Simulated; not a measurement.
## Run report: H2O, geometry relaxation

System: H2O.
Method: RKS PBE0-D4/def2-TZVP.

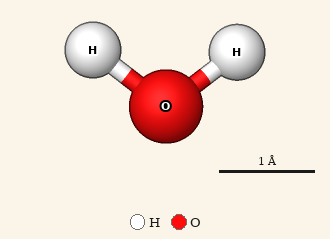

Figure 1. The input geometry (ball-and-stick view, seen at a tilt). Bond lengths as drawn: H–O 0.96 to 0.97 Å.

## Input
```yaml
crystal:
  periodic: [false, false, false]
  atoms:
    - {symbol: H, position_ang: [0.536032, -0.119211, 1.530941]}
    - {symbol: O, position_ang: [-0.100783, 0.613857, 1.606762]}
    - {symbol: H, position_ang: [-0.833427, 0.259117, 2.114529]}
basis:
  gaussian: {orbitals: def2-TZVP}
hamiltonian: {xc: pbe0, dispersion: d4}
relax: {f_tol: 0.005, max_steps: 200}
```

Run on 8 threads of AMD EPYC, 54 GiB of memory available, shared host.

Run as:
```bash
dft run in.yaml --threads 8 --pin off --events-out ev --progress --plain --max-ram 19148MiB
```

## The program's output
```
Functional definition: PBE0
  name "PBE0"
  cite "Adamo & Barone, J. Chem. Phys. 110, 6158 (1999) doi:10.1063/1.478522"
  cite "Perdew, Burke & Ernzerhof, Phys. Rev. Lett. 77, 3865 (1996) doi:10.1103/PhysRevLett.77.3865"
  parent pbe
  parameter a = 0.25
  parameter kappa = 0.804
  parameter beta = 0.06672455060314922
  exchange = (1 - a)*pbe_x(kappa = kappa, mu = beta*pi^2/3) + a*exact_x
  correlation = pbe_c(beta = beta)
239 factors; their error is unknown
mean field evaluation 1: about -2074.4289 eV, gradient 5.0e1 eV
mean field evaluation 2: about -2069.5249 eV, gradient 7.3e1 eV
mean field evaluation 4: about -2078.3241 eV, gradient 1.7e-1 eV
mean field evaluation 8: about -2078.3276 eV, gradient 2.6e-1 eV
mean field -2078.32762141 eV, -76.3771313457 hartree, gradient 2.7e-5 eV, S^2 0.000000; 0 other end points of the search recorded, 0 dependent functions left out
the calculation of the forces begins
reference -2078.32763557 eV, -76.3771318662 hartree; 5, 5 occupied and 38, 38 virtual orbitals, 239 factors
relax step   1: F+E_penalty+E_count = -2078.33189773 eV  Δ(F+E_penalty+E_count) = +0.000e0 eV  max|allowed force component| = 5.336e-1 eV/Å  Δτ_max = 0.0000 Å  (23 SCF iters, accepted)
these checks for a lower state are left out or cut short: starts, cluster_reference, orbital_swaps, neighbouring_geometries, increment
239 factors; their error is unknown
mean field evaluation 16: about -2078.3283 eV, gradient 7.9e-1 eV
mean field -2078.33280281 eV, -76.3773217588 hartree, gradient 1.2e-5 eV, S^2 0.000000; 0 other end points of the search recorded, 0 dependent functions left out
the calculation of the forces begins
reference -2078.33281686 eV, -76.3773222750 hartree; 5, 5 occupied and 38, 38 virtual orbitals, 239 factors
relax step   2: F+E_penalty+E_count = -2078.33706385 eV  Δ(F+E_penalty+E_count) = -5.166e-3 eV  max|allowed force component| = 1.257e-1 eV/Å  Δτ_max = 0.0077 Å  (27 SCF iters, accepted)
these checks for a lower state are left out or cut short: starts, cluster_reference, orbital_swaps, neighbouring_geometries, increment
239 factors; their error is unknown
mean field -2078.33307554 eV, -76.3773317814 hartree, gradient 1.2e-5 eV, S^2 0.000000; 0 other end points of the search recorded, 0 dependent functions left out
the calculation of the forces begins
reference -2078.33308955 eV, -76.3773322960 hartree; 5, 5 occupied and 38, 38 virtual orbitals, 239 factors
relax step   3: F+E_penalty+E_count = -2078.33733097 eV  Δ(F+E_penalty+E_count) = -2.671e-4 eV  max|allowed force component| = 5.740e-3 eV/Å  Δτ_max = 0.0017 Å  (27 SCF iters, accepted)
these checks for a lower state are left out or cut short: starts, cluster_reference, orbital_swaps, neighbouring_geometries, increment
239 factors; their error is unknown
mean field evaluation 32: about -2078.3295 eV, gradient 2.5e-1 eV
mean field -2078.33307672 eV, -76.3773318245 hartree, gradient 1.2e-5 eV, S^2 0.000000; 0 other end points of the search recorded, 0 dependent functions left out
the calculation of the forces begins
reference -2078.33309072 eV, -76.3773323392 hartree; 5, 5 occupied and 38, 38 virtual orbitals, 239 factors
relax step   4: F+E_penalty+E_count = -2078.33733235 eV  Δ(F+E_penalty+E_count) = -1.382e-6 eV  max|allowed force component| = 2.780e-3 eV/Å  Δτ_max = 0.0002 Å  (28 SCF iters, accepted)
```

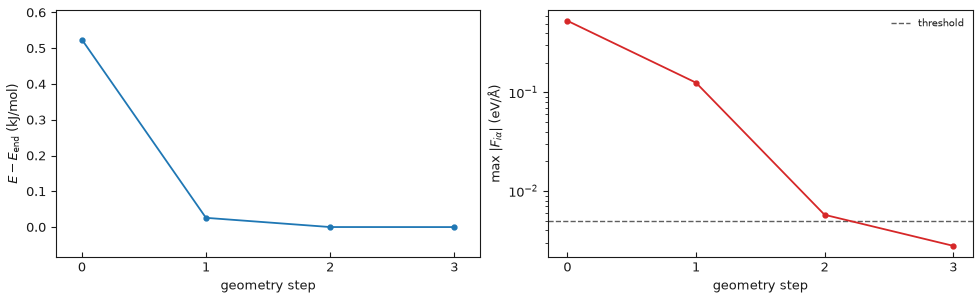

Figure 2. Progress of the relaxation, step by step (the first geometry is step 0 here and step 1 in the log). The largest move after the best rigid fit is that of H1, 0.009 Å. By element the largest moves are H 0.009 Å, O 0.006 Å. Among the contacts that change: H1–O2 0.974 → 0.960 Å. Over 3 geometry steps the energy falls by 0.52 kJ/mol. Largest force component: 0.53 eV/Å at the start, 0.0028 eV/Å at the end. (Atoms are counted from 1 in the order of the input.)

```
239 factors; their error is unknown
mean field -2078.33307672 eV, -76.3773318245 hartree, gradient 1.2e-5 eV, S^2 0.000000; 1 other end points of the search recorded, 0 dependent functions left out
the calculation of the forces begins
reference -2078.33309072 eV, -76.3773323392 hartree; 5, 5 occupied and 38, 38 virtual orbitals, 239 factors
Total energy: -2078.33734635 eV, -76.3774887308 hartree
Atom 0 at     0.528393    -0.114158     1.533163 Å, force    -0.000601    -0.001077     0.000692 eV/Å
Atom 1 at    -0.096435     0.610474     1.605675 Å, force     0.001001     0.002780    -0.001499 eV/Å
Atom 2 at    -0.830136     0.257446     2.113394 Å, force    -0.000401    -0.001703     0.000807 eV/Å
Dipole moment:    -0.040151    -0.397399     0.160489 e Å
```

## Trajectory as extended XYZ (Å, eV, eV/Å), 4 frames, from step=1 to step=4
```
3
Properties=species:S:1:pos:R:3:forces:R:3 step=1 energy=-2078.33190
H     0.5360   -0.1192    1.5309   -0.5022   0.5336   0.0754
O    -0.1008    0.6139    1.6068    0.4966  -0.4977  -0.0851
H    -0.8334    0.2591    2.1145    0.0056  -0.0359   0.0097
3
Properties=species:S:1:pos:R:3:forces:R:3 step=2 energy=-2078.33706
H     0.5296   -0.1154    1.5329   -0.1097   0.1257   0.0133
O    -0.0973    0.6117    1.6057    0.1105  -0.1241  -0.0142
H    -0.8305    0.2575    2.1136   -0.0007  -0.0017   0.0010
3
Properties=species:S:1:pos:R:3:forces:R:3 step=3 energy=-2078.33733
H     0.5285   -0.1141    1.5331   -0.0025  -0.0020   0.0020
O    -0.0965    0.6103    1.6057    0.0016   0.0057  -0.0028
H    -0.8303    0.2576    2.1134    0.0010  -0.0037   0.0008
3
Properties=species:S:1:pos:R:3:forces:R:3 step=4 energy=-2078.33733
H     0.5284   -0.1142    1.5332   -0.0006  -0.0011   0.0007
O    -0.0964    0.6105    1.6057    0.0010   0.0028  -0.0015
H    -0.8301    0.2574    2.1134   -0.0004  -0.0017   0.0008
```

## Results in brief

- outcome: converged
- total energy: −2078.3373 eV
- mean-field energy: −2078.3331 eV
- dispersion energy: −0.0043 eV
- SCF solution under orbital rotations: stable
- largest force (length of the vector) at the end: 0.003 eV/Å
- dipole moment: 2.07 D
- wall time: 0.55 s (CPU time 2.2 s)
- peak memory: 0.5 GiB
